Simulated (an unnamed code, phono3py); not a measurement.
# Scattering channels in BAs (F-43m), one at a time, part 4 of 5

Aim: with force constants in hand, see how mesh, solver, isotopes and boundaries change the conductivity of BAs.

What experiment has found for this phase:
- thermal conductivity 1160 W/m/K near room temperature (given in “Boron isotope effect on the thermal conductivity of boron arsenide single crystals”, 2019, arxiv:1910.02152)
- thermal conductivity 1000 W/m/K near room temperature (given in “Thermal expansion coefficient and lattice anharmonicity of cubic boron arsenide”, 2019, arxiv:1903.01668)

phono3py 4.10.0; DFT LDA, scalar-relativistic, plane waves, PAW; PAW set soft_1; phono3py on the unnamed code's force constants.

So far, κ at 300 K (W/m/K): step 2 (relaxation-time solution) 1475; step 14 (q-mesh of the transport sums 19×19×19, solver LBTE) 2435; step 15 (solver RTA with coherences (SMM19)) 1476; step 16 (delta function Gaussian, sigma 0.03 THz) 1462; step 17 (delta function Gaussian, sigma 0.05 THz) 1455.

### Step 18. Two-phonon phase space, third order supercell 3×3×3, supercell 6×6×6

The two-phonon density of states counts the channels open to a mode, without matrix elements.

Contents of phono3py.yaml:

```yaml
phono3py:
  version: "4.10.0"
  frequency_unit_conversion_factor: 15.633302
  symmetry_tolerance: 1.00000e-05

physical_unit:
  atomic_mass: "AMU"
  length: "angstrom"

space_group:
  type: "F-43m"
  number: 216
  Hall_symbol: "F -4 2 3"

primitive_matrix:
- [  1.000000000000000,  0.000000000000000,  0.000000000000000 ]
- [  0.000000000000000,  1.000000000000000,  0.000000000000000 ]
- [  0.000000000000000,  0.000000000000000,  1.000000000000000 ]

supercell_matrix:
- [   3,   0,   0 ]
- [   0,   3,   0 ]
- [   0,   0,   3 ]

# [primitive_cell block left out]
unit_cell:
  lattice:
  - [     0.000000000000000,     2.365830943600000,     2.365830943600000 ] # a
  - [     2.365830943600000,     0.000000000000000,     2.365830943600000 ] # b
  - [     2.365830943600000,     2.365830943600000,     0.000000000000000 ] # c
  points:
  - symbol: B # 1
    coordinates: [  0.000000000000000,  0.000000000000000,  0.000000000000000 ]
    mass: 10.810000
    reduced_to: 1
  - symbol: As # 2
    coordinates: [  0.250000000000000,  0.250000000000000,  0.250000000000000 ]
    mass: 74.921595
    reduced_to: 2

# [supercell block left out]
phonon_supercell_matrix:
- [   6,   0,   0 ]
- [   0,   6,   0 ]
- [   0,   0,   6 ]

# [phonon_primitive_cell block left out]
# [phonon_supercell block left out]
nac:
  born_effective_charge:
  - # 1 (B)
    - [ -0.539001234140878,  0.000000000000000,  0.000000000000000 ]
    - [  0.000000000000000, -0.539001234140878,  0.000000000000000 ]
    - [  0.000000000000000,  0.000000000000000, -0.539001234140878 ]
  - # 2 (As)
    - [  0.539001234140878,  0.000000000000000,  0.000000000000000 ]
    - [  0.000000000000000,  0.539001234140878,  0.000000000000000 ]
    - [  0.000000000000000,  0.000000000000000,  0.539001234140878 ]
  dielectric_constant:
    - [  9.658274412103038,  0.000000000000000,  0.000000000000000 ]
    - [  0.000000000000000,  9.658274412103037,  0.000000000000000 ]
    - [  0.000000000000000,  0.000000000000000,  9.658274412103033 ]
  unit_conversion_factor: 14.399645
```

On the command line:

```
> phono3py phono3py.yaml --mesh 27 27 27 --jdos --gp 0 --num-freq-points 80
```

What it wrote:

```text
[banner, memory and clock lines left out]
Rust backend (phonors) using rayon (8 threads).
Running in phono3py.load mode.
Spglib version 2.8.0
----------------------------- General settings -----------------------------
Run mode: jdos
HDF5 data compression filter: gzip
Crystal structure was read from "phono3py.yaml".
Supercell (dim): [3 3 3]
Phonon supercell (dim-fc2): [6 6 6]
Primitive matrix:
  [1. 0. 0.]
  [0. 1. 0.]
  [0. 0. 1.]
Spacegroup: F-43m (216)
Use -v option to watch primitive cell, unit cell, and supercell structures.
NAC parameters were read from "phono3py.yaml".
fc3 was read from "fc3.hdf5".
fc2 was read from "fc2.hdf5".
----------------------------- Force constants ------------------------------
Max drift of fc3: 0.00000000 (zzz) 0.00000000 (zzz) 0.00000000 (zzz)
Max drift of fc2: 0.00000000 (yy) 0.00000000 (yy)
--------------------------- Calculation settings ---------------------------
Non-analytical term correction (NAC): True
NAC unit conversion factor:  14.39964
BZ integration: Tetrahedron-method
Cutoff frequency: 0.01
Number of frequency sampling points: 80
Mesh sampling: [ 27 27 27 ]
Generating grid system ... [ 27 27 27 ]
  PRB 50, 13035(R) (1994), PRB 55, 10355 (1997)
  G-cutoff distance: 1.39, Number of G-points: 307, Lambda: 0.45
--------------------------------- Joint DOS ---------------------------------
Running harmonic phonon calculations...
======================= Grid point 0 (1/1) =======================
q-point: ( 0.00  0.00  0.00)
Number of triplets: 560
Frequency
   0.000
   0.000
   0.000
  21.045
  21.045
  21.045
Tetrahedron method is used.
Calculations at 80 frequency points are divided into 8 batches.
1/8: [ 1  2  3  4  5  6  7  8  9 10]
2/8: [11 12 13 14 15 16 17 18 19 20]
3/8: [21 22 23 24 25 26 27 28 29 30]
4/8: [31 32 33 34 35 36 37 38 39 40]
5/8: [41 42 43 44 45 46 47 48 49 50]
6/8: [51 52 53 54 55 56 57 58 59 60]
7/8: [61 62 63 64 65 66 67 68 69 70]
8/8: [71 72 73 74 75 76 77 78 79 80]
JDOS is written into "jdos-m272727-g0.dat".
```

The job ended after 2.2 s (8 threads of Arm Neoverse V1, shared host; peak memory 0.31 GiB; 3.7 s of CPU time).

The joint density of states at Gamma has structure finer than the step of the table below, so its rows give means over 2.5 THz, whole bins alone (the curve runs from 0 to 44.6 THz). Peaks (THz: height): absorption class 2.26: 4.04, 10.74: 2.88, 13.00: 3.57; decay class 13.57: 1.57, 24.87: 5.05, 27.70: 4.44, 29.96: 1.36, 38.43: 2.45, 41.26: 4.29, 42.96: 1.21.

Table of joint density of states at Gamma by frequency; means over each step:

| frequency (THz) | absorption class (1/THz) | decay class (1/THz) |
| --- | --- | --- |
| 2.5 | 2.74 | 0.0155 |
| 5.0 | 0.194 | 0.0714 |
| 7.5 | 0 | 0.280 |
| 10.0 | 0.957 | 0.705 |
| 12.5 | 2.48 | 1.18 |
| 15.0 | 2.64 | 1.10 |
| 17.5 | 1.10 | 0.262 |
| 20.0 | 0.0700 | 0.00918 |
| 22.5 | 2.5e-5 | 0.186 |
| 25.0 | 0 | 3.09 |
| 27.5 | 0 | 2.91 |
| 30.0 | 0 | 0.862 |
| 32.5 | 0 | 0.0270 |
| 35.0 | 0 | 0 |
| 37.5 | 0 | 0.558 |
| 40.0 | 0 | 1.94 |
| 42.5 | 0 | 1.08 |

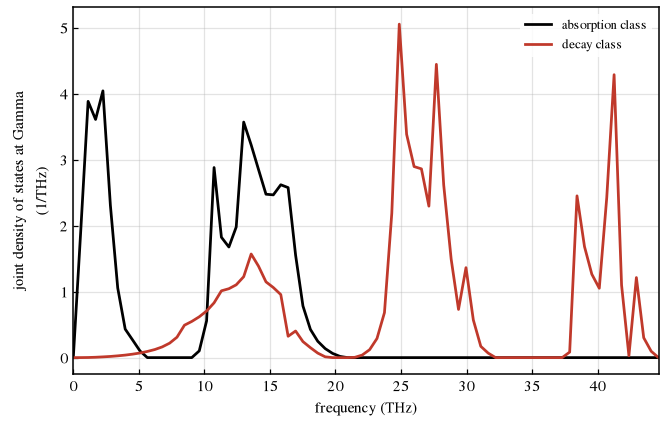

Joint density of states at Gamma against frequency.

### Step 19. Without the dipole term, third order supercell 3×3×3, supercell 6×6×6

Dropping the dipole term tests how much its part of the interpolation matters for κ.

phono3py.yaml is that of step 18.

On the command line:

```
> phono3py phono3py.yaml --mesh 23 23 23 --br --isotope --nonac --ts 100 300 600
```

What it wrote:

```text
Rust backend (phonors) using rayon (8 threads).
Running in phono3py.load mode.
Spglib version 2.8.0
----------------------------- General settings -----------------------------
Run mode: conductivity-RTA
HDF5 data compression filter: gzip
Crystal structure was read from "phono3py.yaml".
Supercell (dim): [3 3 3]
Phonon supercell (dim-fc2): [6 6 6]
Primitive matrix:
  [1. 0. 0.]
  [0. 1. 0.]
  [0. 0. 1.]
Spacegroup: F-43m (216)
Use -v option to watch primitive cell, unit cell, and supercell structures.
fc3 was read from "fc3.hdf5".
fc2 was read from "fc2.hdf5".
----------------------------- Force constants ------------------------------
Max drift of fc3: 0.00000000 (zzz) 0.00000000 (zzz) 0.00000000 (zzz)
Max drift of fc2: 0.00000000 (yy) 0.00000000 (yy)
--------------------------- Calculation settings ---------------------------
BZ integration: Tetrahedron-method
Temperature:  100.0  300.0  600.0
Cutoff frequency: 0.01
Mesh sampling: [ 23 23 23 ]
Generating grid system ... [ 23 23 23 ]
fc3-r2q-transformation over three atoms: True
--------------------------- Phonon calculations ----------------------------
Running harmonic phonon calculations...
-------------------- Lattice thermal conductivity (RTA) --------------------
Running heat capacity calculations...
Running velocity calculations...
Running isotope scattering calculations with tetrahedron method...
======================= Grid point 0 (1/364) =======================
q-point: ( 0.00  0.00  0.00)
Boundary mean free path (millimeter): 1000.000
Mass variance parameters: 1.35e-03 0.00e+00
Number of triplets: 364
Frequency     group velocity (x, y, z)     |gv|
  -0.000   (   0.000    0.000    0.000)    0.000
   0.000   (   0.000    0.000    0.000)    0.000
   0.000   (   0.000    0.000    0.000)    0.000
  21.045   (   0.000    0.000    0.000)    0.000
  21.045   (   0.000    0.000    0.000)    0.000
  21.045   (  -0.000    0.000    0.000)    0.000
======================= Grid point 1 (2/364) =======================
q-point: ( 0.04  0.00  0.00)
Boundary mean free path (millimeter): 1000.000
Mass variance parameters: 1.35e-03 0.00e+00
Number of triplets: 1156
Frequency     group velocity (x, y, z)     |gv|
   0.739   ( -26.404   26.404   26.404)   45.733
   0.739   ( -26.404   26.404   26.404)   45.733
   1.287   ( -46.430   46.430   46.430)   80.419
  21.019   (   1.845   -1.845   -1.845)    3.196
  21.019   (   1.845   -1.845   -1.845)    3.196
  21.073   (  -1.919    1.919    1.919)    3.324
[361 grid points left out]
======================= Grid point 2943 (364/364) =======================
q-point: (-0.26  0.48  0.22)
Boundary mean free path (millimeter): 1000.000
Mass variance parameters: 1.35e-03 0.00e+00
Number of triplets: 3180
Frequency     group velocity (x, y, z)     |gv|
   6.748   (   8.698    3.246   -0.000)    9.284
   7.750   (  -2.881   17.731   -0.000)   17.963
   8.039   (   0.970  -18.647    0.000)   18.672
  18.898   (  -2.221   -1.108    0.000)    2.482
  19.260   (  -1.272    0.101    0.000)    1.276
  21.548   (   0.540   -0.962    0.000)    1.103
=================== End of collection of collisions ===================
----------- Thermal conductivity (W/m-k) with tetrahedron method -----------
#  T(K)        xx         yy         zz         yz         xz         xy
  100.0    2839.614   2839.614   2839.614     -0.000      0.000      0.000
  300.0    1476.755   1476.755   1476.755     -0.000      0.000      0.000
  600.0     825.591    825.591    825.591     -0.000      0.000      0.000

Thermal conductivity related properties were written into
"kappa-m232323.hdf5".
Summary of calculation was written in "phono3py.yaml".
```

Wall time 80 s (8 threads); peak memory 0.31 GiB; 9.8 min of CPU time.

This step gave:

```yaml
kappa_at_300_k: 1477 W/m/K
kappa_xx_yy_zz_at_300_k: 1477, 1477, 1477 W/m/K
```

W/m/K. Kappa, by row:

```csv
T (K),xx,yy,zz,yz,xz,xy
100,2840,2840,2840,0,0,0
300,1477,1477,1477,0,0,0
600,825.6,825.6,825.6,0,0,0
```

κ at 300 K goes from 1475 to 1477 W/(m K). Only the interpolation between the solved wavevectors changes, and the fewer these are, the more it matters.

### Step 20. A changed mass, third order supercell 3×3×3, supercell 6×6×6

Changing one mass at fixed force constants separates the effect of mass from that of bonding.

phono3py.yaml is that of step 19.

On the command line:

```
> phono3py phono3py.yaml --mesh 23 23 23 --br --mass 5.405 74.922 --ts 100 300 600
```

What it wrote:

```text
[banner, memory and clock lines left out]
Rust backend (phonors) using rayon (8 threads).
Running in phono3py.load mode.
Spglib version 2.8.0
----------------------------- General settings -----------------------------
Run mode: conductivity-RTA
HDF5 data compression filter: gzip
Crystal structure was read from "phono3py.yaml".
Supercell (dim): [3 3 3]
Phonon supercell (dim-fc2): [6 6 6]
Primitive matrix:
  [1. 0. 0.]
  [0. 1. 0.]
  [0. 0. 1.]
Spacegroup: F-43m (216)
Use -v option to watch primitive cell, unit cell, and supercell structures.
NAC parameters were read from "phono3py.yaml".
fc3 was read from "fc3.hdf5".
fc2 was read from "fc2.hdf5".
----------------------------- Force constants ------------------------------
Max drift of fc3: 0.00000000 (zzz) 0.00000000 (zzz) 0.00000000 (zzz)
Max drift of fc2: 0.00000000 (yy) 0.00000000 (yy)
--------------------------- Calculation settings ---------------------------
Non-analytical term correction (NAC): True
NAC unit conversion factor:  14.39964
BZ integration: Tetrahedron-method
Temperature:  100.0  300.0  600.0
Cutoff frequency: 0.01
Mesh sampling: [ 23 23 23 ]
Generating grid system ... [ 23 23 23 ]
fc3-r2q-transformation over three atoms: True
--------------------------- Phonon calculations ----------------------------
  PRB 50, 13035(R) (1994), PRB 55, 10355 (1997)
  G-cutoff distance: 1.39, Number of G-points: 307, Lambda: 0.45
Running harmonic phonon calculations...
-------------------- Lattice thermal conductivity (RTA) --------------------
Running heat capacity calculations...
Running velocity calculations...
======================= Grid point 0 (1/364) =======================
q-point: ( 0.00  0.00  0.00)
Boundary mean free path (millimeter): 1000.000
Number of triplets: 364
Frequency     group velocity (x, y, z)     |gv|
   0.000   (   0.000    0.000    0.000)    0.000
   0.000   (   0.000    0.000    0.000)    0.000
   0.000   (   0.000    0.000    0.000)    0.000
  28.809   (   0.000    0.000   -0.000)    0.000
  28.809   (   0.000    0.000    0.000)    0.000
  28.809   (   0.000    0.000    0.000)    0.000
======================= Grid point 1 (2/364) =======================
q-point: ( 0.04  0.00  0.00)
Boundary mean free path (millimeter): 1000.000
Number of triplets: 1156
Frequency     group velocity (x, y, z)     |gv|
   0.763   ( -27.257   27.257   27.257)   47.210
   0.763   ( -27.257   27.257   27.257)   47.210
   1.329   ( -47.902   47.902   47.902)   82.969
  28.779   (   2.093   -2.093   -2.093)    3.626
  28.779   (   2.093   -2.093   -2.093)    3.626
  29.015   (  -2.375    2.375    2.375)    4.113
[361 grid points left out]
======================= Grid point 2943 (364/364) =======================
q-point: (-0.26  0.48  0.22)
Boundary mean free path (millimeter): 1000.000
Number of triplets: 3180
Frequency     group velocity (x, y, z)     |gv|
   6.804   (   8.097    2.988   -0.000)    8.631
   7.833   (  -3.005   21.649   -0.000)   21.857
   8.059   (   1.447  -22.416    0.000)   22.463
  26.719   (  -1.923   -0.714    0.000)    2.051
  26.875   (  -1.987    0.525    0.000)    2.055
  30.241   (   1.199   -1.911    0.000)    2.256
=================== End of collection of collisions ===================
----------- Thermal conductivity (W/m-k) with tetrahedron method -----------
#  T(K)        xx         yy         zz         yz         xz         xy
  100.0    4713.451   4713.451   4713.451     -0.000      0.000      0.000
  300.0    1918.209   1918.209   1918.209     -0.000      0.000      0.000
  600.0     972.189    972.189    972.189     -0.000      0.000      0.000

Thermal conductivity related properties were written into
"kappa-m232323.hdf5".
Summary of calculation was written in "phono3py.yaml".
```

Elapsed: 72 s, on 8 threads; peak memory 0.31 GiB.

Numbers from this step:

| Item | Value |
| --- | --- |
| κ at 300 K | 1918 W/m/K |
| κ xx, yy, zz at 300 K | 1918, 1918, 1918 W/m/K |

W/m/K. Kappa, by row:

```
T (K)     xx     yy     zz  yz  xz  xy
  100   4713   4713   4713   0   0   0
  300   1918   1918   1918   0   0   0
  600  972.2  972.2  972.2   0   0   0
```

Without isotope scattering in either run, κ at 300 K goes from 1830 to 1918 W/(m K).

### Step 21. Mass disorder, third order supercell 3×3×3, supercell 6×6×6

A typed mass variance takes the place of the natural one on the sites of one element, as a model of more or less disorder.

phono3py.yaml is that of step 20.

On the command line:

```
> phono3py phono3py.yaml --mesh 23 23 23 --br --isotope --mv 0.001 0 --ts 100 150 200 300 400 500 600 800
```

What it wrote:

```text
[banner, memory and clock lines left out]
Rust backend (phonors) using rayon (8 threads).
Running in phono3py.load mode.
Spglib version 2.8.0
----------------------------- General settings -----------------------------
Run mode: conductivity-RTA
HDF5 data compression filter: gzip
Crystal structure was read from "phono3py.yaml".
Supercell (dim): [3 3 3]
Phonon supercell (dim-fc2): [6 6 6]
Primitive matrix:
  [1. 0. 0.]
  [0. 1. 0.]
  [0. 0. 1.]
Spacegroup: F-43m (216)
Use -v option to watch primitive cell, unit cell, and supercell structures.
NAC parameters were read from "phono3py.yaml".
fc3 was read from "fc3.hdf5".
fc2 was read from "fc2.hdf5".
----------------------------- Force constants ------------------------------
Max drift of fc3: 0.00000000 (zzz) 0.00000000 (zzz) 0.00000000 (zzz)
Max drift of fc2: 0.00000000 (yy) 0.00000000 (yy)
--------------------------- Calculation settings ---------------------------
Non-analytical term correction (NAC): True
NAC unit conversion factor:  14.39964
BZ integration: Tetrahedron-method
Temperature:  100.0  150.0  200.0  300.0  400.0 ... 800.0
Cutoff frequency: 0.01
Mesh sampling: [ 23 23 23 ]
Generating grid system ... [ 23 23 23 ]
fc3-r2q-transformation over three atoms: True
--------------------------- Phonon calculations ----------------------------
  PRB 50, 13035(R) (1994), PRB 55, 10355 (1997)
  G-cutoff distance: 1.39, Number of G-points: 307, Lambda: 0.45
Running harmonic phonon calculations...
-------------------- Lattice thermal conductivity (RTA) --------------------
Running heat capacity calculations...
Running velocity calculations...
Running isotope scattering calculations with tetrahedron method...
======================= Grid point 0 (1/364) =======================
q-point: ( 0.00  0.00  0.00)
Boundary mean free path (millimeter): 1000.000
Mass variance parameters: 1.00e-03 0.00e+00
Number of triplets: 364
Frequency     group velocity (x, y, z)     |gv|
   0.000   (   0.000    0.000    0.000)    0.000
   0.000   (   0.000    0.000    0.000)    0.000
   0.000   (   0.000    0.000    0.000)    0.000
  21.045   (  -0.000    0.000   -0.000)    0.000
  21.045   (   0.000   -0.000   -0.000)    0.000
  21.045   (  -0.000    0.000    0.000)    0.000
======================= Grid point 1 (2/364) =======================
q-point: ( 0.04  0.00  0.00)
Boundary mean free path (millimeter): 1000.000
Mass variance parameters: 1.00e-03 0.00e+00
Number of triplets: 1156
Frequency     group velocity (x, y, z)     |gv|
   0.739   ( -26.401   26.401   26.401)   45.728
   0.739   ( -26.401   26.401   26.401)   45.728
   1.287   ( -46.447   46.447   46.447)   80.448
  21.019   (   1.859   -1.859   -1.859)    3.220
  21.019   (   1.859   -1.859   -1.859)    3.220
  21.184   (  -0.865    0.865    0.865)    1.499
[361 grid points left out]
======================= Grid point 2943 (364/364) =======================
q-point: (-0.26  0.48  0.22)
Boundary mean free path (millimeter): 1000.000
Mass variance parameters: 1.00e-03 0.00e+00
Number of triplets: 3180
Frequency     group velocity (x, y, z)     |gv|
   6.748   (   8.710    3.247   -0.000)    9.296
   7.751   (  -2.887   17.730   -0.000)   17.964
   8.039   (   0.968  -18.646    0.000)   18.671
  18.899   (  -2.221   -1.107    0.000)    2.482
  19.259   (  -1.282    0.090    0.000)    1.285
  21.549   (   0.540   -0.958    0.000)    1.100
=================== End of collection of collisions ===================
----------- Thermal conductivity (W/m-k) with tetrahedron method -----------
#  T(K)        xx         yy         zz         yz         xz         xy
  100.0    3089.433   3089.433   3089.433     -0.000      0.000      0.000
  150.0    2521.386   2521.386   2521.386     -0.000      0.000      0.000
  200.0    2096.302   2096.302   2096.302     -0.000      0.000      0.000
  300.0    1542.102   1542.102   1542.102     -0.000      0.000      0.000
  400.0    1212.181   1212.181   1212.181     -0.000      0.000      0.000
  500.0     996.612    996.612    996.612     -0.000      0.000      0.000
  600.0     845.469    845.469    845.469     -0.000      0.000      0.000
  800.0     648.151    648.151    648.151     -0.000      0.000      0.000

Thermal conductivity related properties were written into
"kappa-m232323.hdf5".
Summary of calculation was written in "phono3py.yaml".
```

Elapsed: 80 s, on 8 threads; peak memory 0.31 GiB; 9.8 min of CPU time.

Numbers from this step:

```
κ at 300 K            : 1542 W/m/K
κ xx, yy, zz at 300 K : 1542, 1542, 1542 W/m/K
```

W/m/K. Kappa, by row:

| T (K) | xx | yy | zz | yz | xz | xy |
| --- | --- | --- | --- | --- | --- | --- |
| 100 | 3089 | 3089 | 3089 | 0 | 0 | 0 |
| 150 | 2521 | 2521 | 2521 | 0 | 0 | 0 |
| 200 | 2096 | 2096 | 2096 | 0 | 0 | 0 |
| 300 | 1542 | 1542 | 1542 | 0 | 0 | 0 |
| 400 | 1212 | 1212 | 1212 | 0 | 0 | 0 |
| 500 | 996.6 | 996.6 | 996.6 | 0 | 0 | 0 |
| 600 | 845.5 | 845.5 | 845.5 | 0 | 0 | 0 |
| 800 | 648.2 | 648.2 | 648.2 | 0 | 0 | 0 |

κ at 300 K goes from 1475 in the base run to 1542 W/(m K).

(Continued in part 5 of 5.)

[Logs are printed without paths, hosts, clocks, repeated set-up lines and the standing remarks that a program may print on its own settings, such as how far it seeks lower states.]

[Hosts, paths, dates, database ids (printed as entryN), source tags and the programs' standing remarks are cut or masked in the printed files.]

[A step with changed settings may run another functional than the one named; its input shows which.]
